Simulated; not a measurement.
System: Yb.

Input

```
crystal:
  lattice:
    - [-2.151483, 2.151483, 2.151483]
    - [2.151483, -2.151483, 2.151483]
    - [2.151483, 2.151483, -2.151483]
  atoms:
    - { symbol: Yb, position: [0.0, 0.0, 0.0], spin: 1.0 }
hamiltonian:
  xc: pbesol
  pseudopotentials: { kind: paw }
magnetization:
  spin_polarized: true
kpoints:
  mp_grid: { grid: [9, 9, 9] }
scf:
  occupations: { method: fermi_dirac, width: 0.05 }
output:
  forces: true
  stress: true
  eigenvalues: true
  write_density: true
  write_potential: true
  elf: true
  volumetric_format: npy
```

Command:

```sh
dft run input.yaml --threads 2 --pin off --max-ram 5632MiB --backend cpu --events-out ev --progress --plain --runs-dir out
```

Below, planes, directions and counts refer to the conventional cell (a = 4.30 Å, b = 4.30 Å, c = 4.30 Å, α = 90.00°, β = 90.00°, γ = 90.00°).

Space group Im-3m; a structure from a database of computed crystals, not necessarily the ambient phase; computed pressure about −3 GPa in this cell; no Hubbard U on the f states and no spin–orbit coupling; the program warned that a starting moment wasn't kept; spin-polarised, but the moments vanished.

The calculation used Kohn-Sham DFT of a periodic cell, PBEsol, built-in PAW.

What can the converged valence pseudo-density and electron localisation function tell about the bonding?

Answer. Yb–Yb (3.73 Å): ρ at the midpoint is about 0.07 e/Å³; the ELF is about 0.15 at the midpoint: no shared electron pair shows on this line.

Does the calculation give a band gap?

Answer. It is metallic or semimetallic at this level of theory: no gap opens.

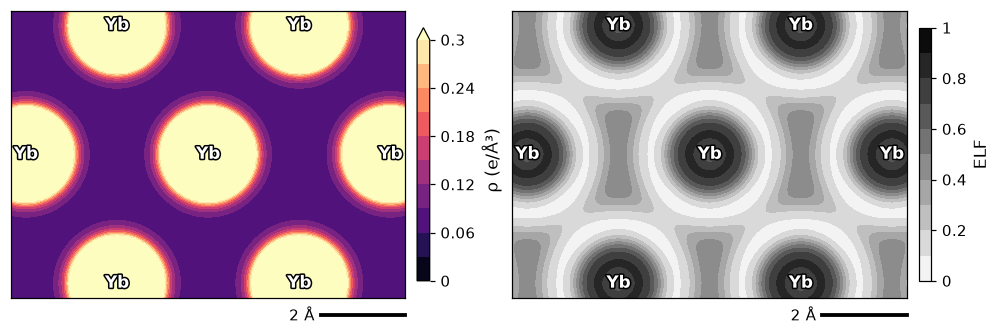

Computed valence pseudo-density and electron localisation function on the (011) plane of the conventional cell, in this order. 

In a PAW calculation such maps are meaningful between the atoms, not at the nuclei.

Timing: the PBEsol single point behind this took 5.8 s of wall time on 2 threads of Arm Neoverse N1, with a peak memory of 0.32 GiB. The host was shared, and the program was a development build.
